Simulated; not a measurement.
**C₄H₁₄BN: one molecule under many settings**

Aim: run C₄H₁₄BN under a spread of inputs, and see what each costs and gives.

Method: the settings change from run to run; program: unnamed code, Gaussian basis.

1 further run of the same task is left out (it didn't finish).

### 1 The molecule

The structure was relaxed beforehand with PBE0-D4 in a triple-zeta def2 set.

20 atoms, charge 0, spin multiplicity 1.

Atoms are counted from 1 here; the program's logs count them from 0.

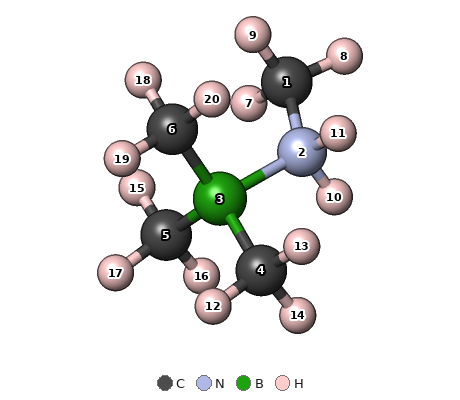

The geometry (carbon dark grey, nitrogen light blue, boron green, hydrogen pink); atoms are numbered from 1 in the order of the file.

Coordinates:

```csv
atom,x (Å),y (Å),z (Å)
C1,-0.69658,0.16240,-2.04971
N2,0.30843,-0.38300,-1.12992
B3,0.14389,-0.02677,0.49388
C4,1.40986,-0.78700,1.15962
C5,-1.27658,-0.64527,0.95687
C6,0.23753,1.58245,0.62162
H7,-1.67751,-0.20200,-1.75166
H8,-0.49659,-0.12932,-3.08240
H9,-0.69101,1.24751,-1.97007
H10,0.32728,-1.39714,-1.19827
H11,1.23505,-0.06289,-1.39902
H12,1.41715,-0.62925,2.24276
H13,2.38133,-0.42447,0.79474
H14,1.39481,-1.87629,1.01284
H15,-2.15205,-0.14298,0.52748
H16,-1.37837,-1.71886,0.74403
H17,-1.37688,-0.54536,2.04269
H18,-0.61248,2.12259,0.18704
H19,0.25843,1.85970,1.68073
H20,1.15249,2.00527,0.18305
```

### 2 PBE-QIDH/def2-mTZVPP

Options: charge +1, multiplicity 2.

Input file in.yaml:

```yaml
crystal:
  periodic: [false, false, false]
  atoms:
    - {symbol: C, position_ang: [-0.696584, 0.162396, -2.049706]}
    - {symbol: N, position_ang: [0.308429, -0.383000, -1.129922]}
    - {symbol: B, position_ang: [0.143893, -0.026768, 0.493875]}
    - {symbol: C, position_ang: [1.409862, -0.787002, 1.159625]}
    - {symbol: C, position_ang: [-1.276581, -0.645268, 0.956873]}
    - {symbol: C, position_ang: [0.237529, 1.582448, 0.621615]}
    - {symbol: H, position_ang: [-1.677514, -0.202003, -1.751659]}
    - {symbol: H, position_ang: [-0.496587, -0.129321, -3.082397]}
    - {symbol: H, position_ang: [-0.691012, 1.247508, -1.970070]}
    - {symbol: H, position_ang: [0.327276, -1.397140, -1.198273]}
    - {symbol: H, position_ang: [1.235051, -0.062893, -1.399019]}
    - {symbol: H, position_ang: [1.417149, -0.629252, 2.242765]}
    - {symbol: H, position_ang: [2.381333, -0.424474, 0.794743]}
    - {symbol: H, position_ang: [1.394814, -1.876293, 1.012838]}
    - {symbol: H, position_ang: [-2.152055, -0.142976, 0.527483]}
    - {symbol: H, position_ang: [-1.378367, -1.718861, 0.744029]}
    - {symbol: H, position_ang: [-1.376878, -0.545361, 2.042688]}
    - {symbol: H, position_ang: [-0.612476, 2.122590, 0.187036]}
    - {symbol: H, position_ang: [0.258427, 1.859701, 1.680731]}
    - {symbol: H, position_ang: [1.152490, 2.005268, 0.183048]}
basis:
  gaussian: {orbitals: def2-mTZVPP}
total_charge: 1
magnetization: {spin_polarized: true, initial_magnetization: 1}
hamiltonian: {xc: {name: PBE-QIDH}}
output: {forces: true}
```

Command:

```console
> dft run in.yaml --threads 4 --pin off --events-out ev --progress --plain --max-ram 11315MiB
```

The log of the run, cut to the lines that bear on the results:

```text
Functional definition: PBE-QIDH
  name "PBE-QIDH"
  cite "Brémond, Sancho-García, Pérez-Jiménez & Adamo, J. Chem. Phys. 141, 031101 (2014) doi:10.1063/1.4890314"
  cite "Perdew, Burke & Ernzerhof, Phys. Rev. Lett. 77, 3865 (1996) doi:10.1103/PhysRevLett.77.3865"
[...]
1770 factors; integrals over basis functions are off by at most 1.3e-3 eV
[...]
mean field -6517.00847522 eV, -239.4956440775 hartree, gradient 3.9e-6 eV, S^2 0.759133; 2 other end points of the search recorded, 0 dependent functions left out
6 core orbitals not correlated: weight in the atoms' cores, before any rotation towards them, 1.000 or more for the frozen orbitals, at most 0.000 for the correlated occupied ones
reference -6517.00848757 eV, -239.4956445310 hartree; 19, 18 occupied and 164, 165 virtual orbitals, 1770 factors
second order -27.64232219 eV of doubles, -0.00000000 eV of singles
[...]
Total energy: -6526.22259496 eV, -239.8342567322 hartree
Atom 0 at    -0.696584     0.162396    -2.049706 Å, force    -0.529896     0.319724    -0.271862 eV/Å
Atom 1 at     0.308429    -0.383000    -1.129922 Å, force     0.478998    -0.172740     1.018084 eV/Å
Atom 2 at     0.143893    -0.026768     0.493875 Å, force    -4.149742     2.261976    -3.696077 eV/Å
Atom 3 at     1.409862    -0.787002     1.159625 Å, force     3.287416    -1.793779     2.920405 eV/Å
Atom 4 at    -1.276581    -0.645268     0.956873 Å, force     0.714430    -1.688453     1.280682 eV/Å
Atom 5 at     0.237529     1.582448     0.621615 Å, force     1.993987     0.193101     0.997729 eV/Å
Atom 6 at    -1.677514    -0.202003    -1.751659 Å, force     0.162471     0.000541    -0.084974 eV/Å
Atom 7 at    -0.496587    -0.129321    -3.082397 Å, force     0.058928     0.002593     0.283259 eV/Å
Atom 8 at    -0.691012     1.247508    -1.970070 Å, force     0.048950    -0.166251    -0.059845 eV/Å
Atom 9 at     0.327276    -1.397140    -1.198273 Å, force    -0.031868     0.026491    -0.214667 eV/Å
Atom 10 at     1.235051    -0.062893    -1.399019 Å, force    -0.065908    -0.023460    -0.207263 eV/Å
Atom 11 at     1.417149    -0.629252     2.242765 Å, force    -0.415942     0.239469    -0.287959 eV/Å
Atom 12 at     2.381333    -0.424474     0.794743 Å, force    -0.712064     0.559840    -0.431252 eV/Å
Atom 13 at     1.394814    -1.876293     1.012838 Å, force    -0.841417     0.370203    -0.403137 eV/Å
Atom 14 at    -2.152055    -0.142976     0.527483 Å, force     0.528938     0.367234    -0.391061 eV/Å
Atom 15 at    -1.378367    -1.718861     0.744029 Å, force    -0.094333     0.275923     0.058434 eV/Å
Atom 16 at    -1.376878    -0.545361     2.042688 Å, force     0.028657    -0.027705    -0.191411 eV/Å
Atom 17 at    -0.612476     2.122590     0.187036 Å, force    -0.190981    -0.691535    -0.231628 eV/Å
Atom 18 at     0.258427     1.859701     1.680731 Å, force     0.009500    -0.055198    -0.187304 eV/Å
Atom 19 at     1.152490     2.005268     0.183048 Å, force    -0.280123     0.002025     0.099847 eV/Å
Dipole moment:     0.361205    -0.297699    -0.347149 e Å
```

It took 91 s on 4 threads of Intel Xeon Platinum 8259CL at 2.50GHz, shared host; peak memory 1.1 GiB.

Largest force 6.000 eV/Å, ⟨S²⟩ 0.759.

### 3 CAM-B3LYP/x2c-TZVPPall

Options: finite nuclei.

in.yaml: that of step 2 with these lines changed.

```diff
@@ -24,6 +24,3 @@
 basis:
-  gaussian: {orbitals: def2-mTZVPP}
-total_charge: 1
-magnetization: {spin_polarized: true, initial_magnetization: 1}
-hamiltonian: {xc: {name: PBE-QIDH}}
-output: {forces: true}
+  gaussian: {orbitals: x2c-TZVPPall, nuclear_model: gaussian}
+hamiltonian: {xc: {name: CAM-B3LYP}}
```

The command is unchanged.

The log of the run, cut to the lines that bear on the results:

```text
Functional definition: CAM-B3LYP
  name "CAM-B3LYP"
  cite "Yanai, Tew & Handy, Chem. Phys. Lett. 393, 51 (2004) doi:10.1016/j.cplett.2004.06.011"
  cite "Iikura, Tsuneda, Yanai & Hirao, J. Chem. Phys. 115, 3540 (2001) doi:10.1063/1.1383587"
  cite "Becke, Phys. Rev. A 38, 3098 (1988) doi:10.1103/PhysRevA.38.3098"
  cite "Lee, Yang & Parr, Phys. Rev. B 37, 785 (1988) doi:10.1103/PhysRevB.37.785"
  cite "Vosko, Wilk & Nusair, Can. J. Phys. 58, 1200 (1980) doi:10.1139/p80-159"
[...]
  # Exact exchange under (alpha + beta erf(omega r))/r, Becke's under what is left of 1/r.
[...]
1871 factors; their error is unknown
540 factors; integrals over basis functions are off by at most 8.0e-6 eV
[...]
mean field -6545.30763291 eV, -240.5356189406 hartree, gradient 5.9e-5 eV, S^2 0.000000; 0 other end points of the search recorded, 0 dependent functions left out
reference -6545.30779785 eV, -240.5356250021 hartree; 25, 25 occupied and 357, 357 virtual orbitals, 1871 factors
Total energy: -6545.30779785 eV, -240.5356250021 hartree
Relativity: scalar
```

Run time: 13 s. Hardware: 4 threads of Intel Xeon Platinum 8259CL at 2.50GHz, shared host; peak memory 1.2 GiB.

### 4 B2PLYP/6-31G

Set apart from the defaults: atoms shaken by 0.15 Å, high accuracy.

Input file in.yaml:

```yaml
crystal:
  periodic: [false, false, false]
  atoms:
    - {symbol: C, position_ang: [-0.819283, 0.014357, -2.138145]}
    - {symbol: N, position_ang: [0.479175, -0.183136, -1.142355]}
    - {symbol: B, position_ang: [0.108643, -0.000689, 0.457534]}
    - {symbol: C, position_ang: [1.471230, -0.804402, 1.174693]}
    - {symbol: C, position_ang: [-1.236868, -0.805929, 0.877068]}
    - {symbol: C, position_ang: [0.054558, 1.809058, 0.456083]}
    - {symbol: H, position_ang: [-1.596718, -0.215352, -1.532670]}
    - {symbol: H, position_ang: [-0.358076, -0.221936, -3.374791]}
    - {symbol: H, position_ang: [-0.484190, 1.345887, -1.902431]}
    - {symbol: H, position_ang: [0.316269, -1.610251, -1.121228]}
    - {symbol: H, position_ang: [1.117561, -0.300848, -1.384424]}
    - {symbol: H, position_ang: [1.553979, -0.770357, 2.255281]}
    - {symbol: H, position_ang: [2.570666, -0.275596, 0.814744]}
    - {symbol: H, position_ang: [1.354343, -1.925776, 0.879301]}
    - {symbol: H, position_ang: [-2.173106, 0.011153, 0.339001]}
    - {symbol: H, position_ang: [-1.356080, -1.520789, 0.868624]}
    - {symbol: H, position_ang: [-1.170479, -0.685955, 2.257342]}
    - {symbol: H, position_ang: [-0.480729, 2.391532, 0.294722]}
    - {symbol: H, position_ang: [0.329333, 1.794103, 1.524464]}
    - {symbol: H, position_ang: [1.156678, 2.065587, 0.056672]}
basis:
  gaussian: {orbitals: 6-31G}
hamiltonian: {xc: {name: B2PLYP}}
accuracy: high
output: {forces: true}
```

Launched as before.

The log of the run, cut to the lines that bear on the results:

```text
Functional definition: B2PLYP
  name "B2PLYP"
  cite "Grimme, J. Chem. Phys. 124, 034108 (2006) doi:10.1063/1.2148954"
  cite "Becke, Phys. Rev. A 38, 3098 (1988) doi:10.1103/PhysRevA.38.3098"
  cite "Lee, Yang & Parr, Phys. Rev. B 37, 785 (1988) doi:10.1103/PhysRevB.37.785"
[...]
2358 factors; integrals over basis functions are off by at most 3.3e-9 eV
[...]
mean field -6503.76906478 eV, -239.0091047178 hartree, gradient 4.5e-8 eV, S^2 0.000000; 0 other end points of the search recorded, 0 dependent functions left out
6 core orbitals not correlated: weight in the atoms' cores, before any rotation towards them, 1.000 or more for the frozen orbitals, at most 0.000 for the correlated occupied ones
reference -6503.76909488 eV, -239.0091058239 hartree; 19, 19 occupied and 57, 57 virtual orbitals, 2358 factors
second order -20.34964625 eV of doubles, -0.00000000 eV of singles
[...]
Atom 10 at     1.117561    -0.300848    -1.384424 Å, force    43.712435    -5.603591   -16.991166 eV/Å
Atom 11 at     1.553979    -0.770357     2.255281 Å, force    -0.321853     0.078191     0.456589 eV/Å
Atom 12 at     2.570666    -0.275596     0.814744 Å, force    -2.779758    -1.856836     0.584370 eV/Å
Atom 13 at     1.354343    -1.925776     0.879301 Å, force     0.741064     1.695389     0.281570 eV/Å
Atom 14 at    -2.173106     0.011153     0.339001 Å, force     2.082977    -3.042943     2.302288 eV/Å
Atom 15 at    -1.356080    -1.520789     0.868624 Å, force    -7.014463   -41.497155    -1.959853 eV/Å
Atom 16 at    -1.170479    -0.685955     2.257342 Å, force    -0.734450     0.353892    -3.999001 eV/Å
Atom 17 at    -0.480729     2.391532     0.294722 Å, force   -16.568161    16.673057    -5.325548 eV/Å
Atom 18 at     0.329333     1.794103     1.524464 Å, force    -0.429425     0.791418     0.318590 eV/Å
Atom 19 at     1.156678     2.065587     0.056672 Å, force    -2.298211    -0.158337     0.228878 eV/Å
Dipole moment:     0.016264    -0.348303    -0.903462 e Å
```

Wall time 20 s (4 threads of Intel Xeon Platinum 8259CL at 2.50GHz, shared host); peak memory 0.42 GiB.

Largest force 49.447 eV/Å, dipole 4.65 D.

### 5 B2PLYP/aug-cc-pVTZ

Options: density fitting with def2-universal-jkfit.

Input file in.yaml:

```yaml
crystal:
  periodic: [false, false, false]
  atoms:
    - {symbol: C, position_ang: [-0.696584, 0.162396, -2.049706]}
    - {symbol: N, position_ang: [0.308429, -0.383000, -1.129922]}
    - {symbol: B, position_ang: [0.143893, -0.026768, 0.493875]}
    - {symbol: C, position_ang: [1.409862, -0.787002, 1.159625]}
    - {symbol: C, position_ang: [-1.276581, -0.645268, 0.956873]}
    - {symbol: C, position_ang: [0.237529, 1.582448, 0.621615]}
    - {symbol: H, position_ang: [-1.677514, -0.202003, -1.751659]}
    - {symbol: H, position_ang: [-0.496587, -0.129321, -3.082397]}
    - {symbol: H, position_ang: [-0.691012, 1.247508, -1.970070]}
    - {symbol: H, position_ang: [0.327276, -1.397140, -1.198273]}
    - {symbol: H, position_ang: [1.235051, -0.062893, -1.399019]}
    - {symbol: H, position_ang: [1.417149, -0.629252, 2.242765]}
    - {symbol: H, position_ang: [2.381333, -0.424474, 0.794743]}
    - {symbol: H, position_ang: [1.394814, -1.876293, 1.012838]}
    - {symbol: H, position_ang: [-2.152055, -0.142976, 0.527483]}
    - {symbol: H, position_ang: [-1.378367, -1.718861, 0.744029]}
    - {symbol: H, position_ang: [-1.376878, -0.545361, 2.042688]}
    - {symbol: H, position_ang: [-0.612476, 2.122590, 0.187036]}
    - {symbol: H, position_ang: [0.258427, 1.859701, 1.680731]}
    - {symbol: H, position_ang: [1.152490, 2.005268, 0.183048]}
basis:
  gaussian: {orbitals: aug-cc-pVTZ, fitting: {mean_field: def2-universal-jkfit}}
hamiltonian: {xc: {name: B2PLYP}}
```

Launched as before.

The log of the run, cut to the lines that bear on the results:

```text
Functional definition: B2PLYP
  name "B2PLYP"
  cite "Grimme, J. Chem. Phys. 124, 034108 (2006) doi:10.1063/1.2148954"
  cite "Becke, Phys. Rev. A 38, 3098 (1988) doi:10.1103/PhysRevA.38.3098"
  cite "Lee, Yang & Parr, Phys. Rev. B 37, 785 (1988) doi:10.1103/PhysRevB.37.785"
[...]
704 factors; integrals over basis functions are off by at most 9.4e-1 eV
[...]
mean field -6530.51975320 eV, -239.9921743849 hartree, gradient 9.5e-6 eV, S^2 0.000000; 0 other end points of the search recorded, 0 dependent functions left out
6 core orbitals not correlated: weight in the atoms' cores, before any rotation towards them, 1.000 or more for the frozen orbitals, at most 0.000 for the correlated occupied ones
reference -6530.51999367 eV, -239.9921832219 hartree; 19, 19 occupied and 573, 573 virtual orbitals, 704 factors
second order -35.63838819 eV of doubles, -0.00000000 eV of singles
Total energy: -6540.14235848 eV, -240.3457986065 hartree
```

Run time: 33 s. Hardware: 4 threads of Intel Xeon Platinum 8259CL at 2.50GHz, shared host; peak memory 1.9 GiB.

### 6 B2GP-PLYP/6-31G*

Set apart from the defaults: atoms shaken by 0.08 Å, a grid of angular degree 11.

Input file in.yaml:

```yaml
crystal:
  periodic: [false, false, false]
  atoms:
    - {symbol: C, position_ang: [-0.602347, 0.100403, -2.035842]}
    - {symbol: N, position_ang: [0.259909, -0.356294, -1.039177]}
    - {symbol: B, position_ang: [0.080642, 0.070790, 0.381784]}
    - {symbol: C, position_ang: [1.402905, -0.837201, 1.185088]}
    - {symbol: C, position_ang: [-1.085056, -0.636777, 0.974436]}
    - {symbol: C, position_ang: [0.244904, 1.550273, 0.793766]}
    - {symbol: H, position_ang: [-1.686673, -0.286200, -1.766393]}
    - {symbol: H, position_ang: [-0.578201, -0.206184, -3.175315]}
    - {symbol: H, position_ang: [-0.707545, 1.267086, -2.064231]}
    - {symbol: H, position_ang: [0.302616, -1.421648, -1.349021]}
    - {symbol: H, position_ang: [1.333092, -0.029810, -1.287094]}
    - {symbol: H, position_ang: [1.505129, -0.671834, 2.271583]}
    - {symbol: H, position_ang: [2.413939, -0.374564, 0.637619]}
    - {symbol: H, position_ang: [1.445589, -1.850619, 0.951555]}
    - {symbol: H, position_ang: [-2.161897, -0.187536, 0.657907]}
    - {symbol: H, position_ang: [-1.420151, -1.672594, 0.658586]}
    - {symbol: H, position_ang: [-1.409301, -0.537603, 1.943513]}
    - {symbol: H, position_ang: [-0.460927, 2.226734, 0.208529]}
    - {symbol: H, position_ang: [0.201649, 1.837887, 1.711643]}
    - {symbol: H, position_ang: [1.059761, 1.998453, 0.237339]}
basis:
  gaussian: {orbitals: "6-31G*", final_grid: {core_spheres: 5, valence_spheres: 4, degree: 11}}
hamiltonian: {xc: {name: B2GP-PLYP}}
```

The command is unchanged.

The log of the run, cut to the lines that bear on the results:

```text
Functional definition: B2GP-PLYP
  name "B2GP-PLYP"
  cite "Karton, Tarnopolsky, Lamère, Schatz & Martin, J. Phys. Chem. A 112, 12868 (2008) doi:10.1021/jp801805p"
  cite "Becke, Phys. Rev. A 38, 3098 (1988) doi:10.1103/PhysRevA.38.3098"
  cite "Lee, Yang & Parr, Phys. Rev. B 37, 785 (1988) doi:10.1103/PhysRevB.37.785"
[...]
1295 factors; integrals over basis functions are off by at most 1.0e-3 eV
[...]
mean field -6519.65776177 eV, -239.5930035623 hartree, gradient 5.6e-6 eV, S^2 0.000000; 0 other end points of the search recorded, 0 dependent functions left out
6 core orbitals not correlated: weight in the atoms' cores, before any rotation towards them, 1.000 or more for the frozen orbitals, at most 0.000 for the correlated occupied ones
reference -6519.65796042 eV, -239.5930108625 hartree; 19, 19 occupied and 93, 93 virtual orbitals, 1295 factors
second order -25.56880464 eV of doubles, -0.00000000 eV of singles
Total energy: -6528.86273009 eV, -239.9312799088 hartree
```

Run time: 2.6 s. Hardware: 4 threads of Intel Xeon Platinum 8259CL at 2.50GHz, shared host; peak memory 0.26 GiB.

### 7 B3LYP5/def2-TZVPD

Input file in.yaml:

```yaml
crystal:
  periodic: [false, false, false]
  atoms:
    - {symbol: C, position_ang: [-0.696584, 0.162396, -2.049706]}
    - {symbol: N, position_ang: [0.308429, -0.383000, -1.129922]}
    - {symbol: B, position_ang: [0.143893, -0.026768, 0.493875]}
    - {symbol: C, position_ang: [1.409862, -0.787002, 1.159625]}
    - {symbol: C, position_ang: [-1.276581, -0.645268, 0.956873]}
    - {symbol: C, position_ang: [0.237529, 1.582448, 0.621615]}
    - {symbol: H, position_ang: [-1.677514, -0.202003, -1.751659]}
    - {symbol: H, position_ang: [-0.496587, -0.129321, -3.082397]}
    - {symbol: H, position_ang: [-0.691012, 1.247508, -1.970070]}
    - {symbol: H, position_ang: [0.327276, -1.397140, -1.198273]}
    - {symbol: H, position_ang: [1.235051, -0.062893, -1.399019]}
    - {symbol: H, position_ang: [1.417149, -0.629252, 2.242765]}
    - {symbol: H, position_ang: [2.381333, -0.424474, 0.794743]}
    - {symbol: H, position_ang: [1.394814, -1.876293, 1.012838]}
    - {symbol: H, position_ang: [-2.152055, -0.142976, 0.527483]}
    - {symbol: H, position_ang: [-1.378367, -1.718861, 0.744029]}
    - {symbol: H, position_ang: [-1.376878, -0.545361, 2.042688]}
    - {symbol: H, position_ang: [-0.612476, 2.122590, 0.187036]}
    - {symbol: H, position_ang: [0.258427, 1.859701, 1.680731]}
    - {symbol: H, position_ang: [1.152490, 2.005268, 0.183048]}
basis:
  gaussian: {orbitals: def2-TZVPD}
hamiltonian: {xc: {name: B3LYP5}}
```

Launched as before.

The log of the run, cut to the lines that bear on the results:

```text
Functional definition: B3LYP5
  name "B3LYP5"
  cite "Stephens, Devlin, Chabalowski & Frisch, J. Phys. Chem. 98, 11623 (1994) doi:10.1021/j100096a001"
  cite "Becke, Phys. Rev. A 38, 3098 (1988) doi:10.1103/PhysRevA.38.3098"
  cite "Lee, Yang & Parr, Phys. Rev. B 37, 785 (1988) doi:10.1103/PhysRevB.37.785"
  cite "Vosko, Wilk & Nusair, Can. J. Phys. 58, 1200 (1980) doi:10.1139/p80-159"
[...]
1754 factors; their error is unknown
[...]
mean field -6541.90356849 eV, -240.4105218807 hartree, gradient 5.1e-5 eV, S^2 0.000000; 0 other end points of the search recorded, 0 dependent functions left out
reference -6541.90393579 eV, -240.4105353784 hartree; 25, 25 occupied and 323, 323 virtual orbitals, 1754 factors
Total energy: -6541.90393579 eV, -240.4105353784 hartree
```

Run time: 11 s. Hardware: 4 threads of Intel Xeon Platinum 8259CL at 2.50GHz, shared host; peak memory 0.9 GiB.

(Continued in part 2 of 2.)
